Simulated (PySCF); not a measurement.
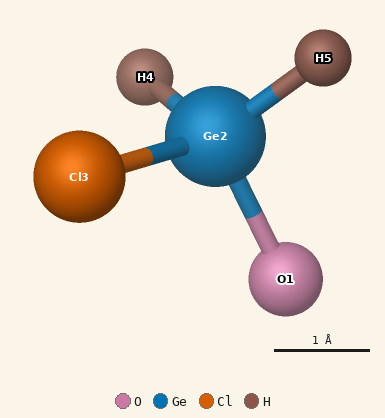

**Figure 1.** The input geometry (ball-and-stick view, seen at a tilt; atoms are numbered from 1 in the order of the input). Sticks mark near contacts. Bond lengths as drawn: Cl–Ge 2.14 Å, Ge–H 1.53 Å and Ge–O 1.78 Å.

# Run report: GeH2ClO (charge +1), single-point calculation

The run: single-point calculation of GeH2ClO, charge +1. Method and program: CAM-B3LYP/def2-SVPD, RKS (PySCF 2.14.0).

The geometry is that of the parent species in another charge or spin state. The geometry comes from this level: PBE0-D4/def2-TZVP.

**Input (calc.py)**
```python
from pyscf import gto, dft

system = gto.Mole()
system.atom = '''
O     -0.514761    -1.118340     3.071750
Ge     0.233759    -0.153446    -0.065196
Cl    -2.545650     2.437936    -1.471908
H      0.153068    -2.539414    -1.698864
H      2.767693     1.233991     0.085794
'''
system.unit = 'bohr'
system.max_memory = 1860
system.spin = 0
system.verbose = 4
system.charge = 1
system.basis = 'def2-svpd'
system.build()

myscf = dft.RKS(system, xc='cam-b3lyp')
myscf.conv_tol = 1e-10
myscf.grids.level = 5
myscf.kernel()
if not myscf.converged:
    myscf = myscf.newton().run(myscf.mo_coeff, myscf.mo_occ)

e_tot = myscf.e_tot
print('Final energy', e_tot)
```

Launch command:
```bash
OMP_NUM_THREADS=1 python calc.py
```

**Output**
```
PySCF version 2.14.0

[INPUT] num. atoms = 5
[INPUT] num. electrons = 58
[INPUT] charge = 1
[INPUT] spin (= nelec alpha-beta = 2S) = 0
[INPUT] symmetry False subgroup None
[INPUT] Mole.unit = bohr
[INPUT] Symbol           X                Y                Z      unit          X                Y                Z       unit  Magmom
[INPUT]  1 O     -0.272399790270  -0.591800042060   1.625500097644 AA   -0.514761000000  -1.118340000000   3.071750000000 Bohr   0.0
[INPUT]  2 Ge     0.123699935647  -0.081200126307  -0.034500237443 AA    0.233759000000  -0.153446000000  -0.065196000000 Bohr   0.0
[INPUT]  3 Cl    -1.347099966978   1.290100172881  -0.778900170171 AA   -2.545650000000   2.437936000000  -1.471908000000 Bohr   0.0
[INPUT]  4 H      0.081000097321  -1.343800017891  -0.899000113252 AA    0.153068000000  -2.539414000000  -1.698864000000 Bohr   0.0
[INPUT]  5 H      1.464600062423   0.652999915680   0.045400229634 AA    2.767693000000   1.233991000000   0.085794000000 Bohr   0.0

nuclear repulsion = 264.047601390552
number of shells = 42
number of NR pGTOs = 178
number of NR cGTOs = 104
basis = def2-svpd
ecp = {}

******** <class 'pyscf.dft.rks.RKS'> ********
method = RKS
initial guess = minao
damping factor = 0
level_shift factor = 0
DIIS = <class 'pyscf.scf.diis.CDIIS'>
diis_start_cycle = 1
diis_space = 8
diis_damp = 0
SCF conv_tol = 1e-10
SCF conv_tol_grad = None
SCF max_cycles = 50
direct_scf = True
direct_scf_tol = 1e-13
XC library pyscf.dft.libxc version 7.0.0
    S. Lehtola, C. Steigemann, M. J.T. Oliveira, and M. A.L. Marques.,  SoftwareX 7, 1–5 (2018)
XC functionals = cam-b3lyp
    T. Yanai, D. P. Tew, and N. C. Handy.,  Chem. Phys. Lett. 393, 51 (2004)
radial grids:
    Treutler-Ahlrichs [JCP 102, 346 (1995); DOI:10.1063/1.469408] (M4) radial grids

becke partition: Becke, JCP 88, 2547 (1988); DOI:10.1063/1.454033
pruning grids: <function nwchem_prune>
grids dens level: 5
symmetrized grids: False
atomic radii adjust function: <function treutler_atomic_radii_adjust>
small_rho_cutoff = 0
Set gradient conv threshold to 1e-05
Initial guess from minao.
tot grids = 177848
init E= -2612.58438902477
  HOMO = -0.398252727522771  LUMO = -0.34386047894216  gap/eV = 1.48009
cycle= 1 E= -2612.37744132797  delta_E= 0.207  |g|= 1.14  |ddm|= 2.45
  HOMO = -0.37493764714455  LUMO = -0.349272813145164  gap/eV = 0.69838
cycle= 2 E= -2609.90411811045  delta_E= 2.47  |g|= 3.11  |ddm|= 3.91
  HOMO = -0.594651715485869  LUMO = -0.539399377228834  gap/eV = 1.50349
cycle= 3 E= -2612.62028725684  delta_E= -2.72  |g|= 0.688  |ddm|= 3.41
  HOMO = -0.575159198888248  LUMO = -0.476324522677988  gap/eV = 2.68943
cycle= 4 E= -2612.64011344858  delta_E= -0.0198  |g|= 0.714  |ddm|= 1.26
  HOMO = -0.622915123073078  LUMO = -0.485212966023826  gap/eV = 3.74707
cycle= 5 E= -2612.75015240556  delta_E= -0.11  |g|= 0.315  |ddm|= 0.429
  HOMO = -0.62103414771761  LUMO = -0.490322573553866  gap/eV = 3.55684
cycle= 6 E= -2612.77232391751  delta_E= -0.0222  |g|= 0.125  |ddm|= 0.206
  HOMO = -0.624005591393334  LUMO = -0.490479606684744  gap/eV = 3.63343
cycle= 7 E= -2612.77591508007  delta_E= -0.00359  |g|= 0.0385  |ddm|= 0.0886
  HOMO = -0.620858986565861  LUMO = -0.4890346201901  gap/eV = 3.58712
cycle= 8 E= -2612.77628093468  delta_E= -0.000366  |g|= 0.00908  |ddm|= 0.0358
  HOMO = -0.620617470654451  LUMO = -0.489292645020763  gap/eV = 3.57353
cycle= 9 E= -2612.77630209182  delta_E= -2.12e-05  |g|= 0.00171  |ddm|= 0.0107
  HOMO = -0.620583392898453  LUMO = -0.489424118202849  gap/eV = 3.56903
cycle= 10 E= -2612.77630288695  delta_E= -7.95e-07  |g|= 0.000735  |ddm|= 0.00283
  HOMO = -0.620566642897531  LUMO = -0.489445424474164  gap/eV = 3.56799
cycle= 11 E= -2612.77630303294  delta_E= -1.46e-07  |g|= 3.79e-05  |ddm|= 0.00116
  HOMO = -0.620570762712013  LUMO = -0.489454553669842  gap/eV = 3.56785
cycle= 12 E= -2612.77630303393  delta_E= -9.92e-10  |g|= 9.18e-06  |ddm|= 0.000157
  HOMO = -0.620569175955126  LUMO = -0.489454480374479  gap/eV = 3.56781
cycle= 13 E= -2612.77630303396  delta_E= -2.46e-11  |g|= 7.67e-06  |ddm|= 1.52e-05
  HOMO = -0.620570114726459  LUMO = -0.489452692197648  gap/eV = 3.56789
```

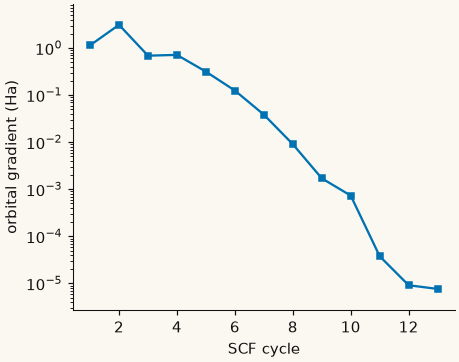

**Figure 2.** Convergence of the self-consistent field: orbital gradient against the SCF cycle. The residual comes down, with one marked jump up, by a factor of about 2.5, at step 2.

```
Extra cycle  E= -2612.77630303381  delta_E= 1.45e-10  |g|= 2.48e-05  |ddm|= 2.74e-05
converged SCF energy = -2612.77630303381
Final energy -2612.7763030338106
```

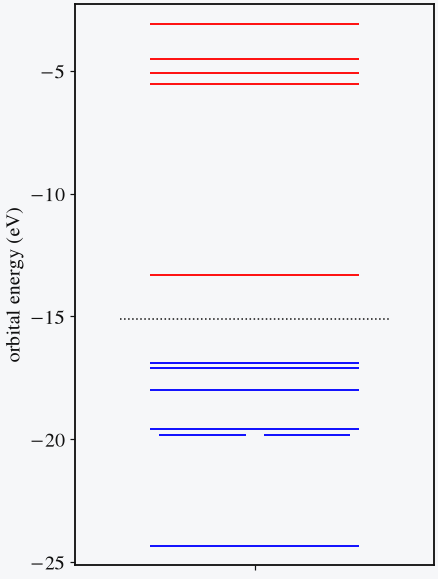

**Figure 3.** Orbital energies near the frontier; the dotted line parts filled from empty levels, and levels within 0.02 eV of each other stand side by side. Highest filled −16.89 eV, lowest empty −13.32 eV, 3.57 eV apart.

**Summary**

| quantity | value |
| --- | --- |
| outcome | converged |
| total energy | −2612.776303 hartree |
| basis functions | 104 |
| HOMO | −16.89 eV |
| LUMO | −13.32 eV |
| hardware | 1 thread of AMD EPYC (Zen 3), 189 GiB of memory available, shared host |
| wall time | 70 s |
| peak memory | 0.54 GiB |

**Notes**

Further notes kept with the run: dipole of an ion depends on the origin.
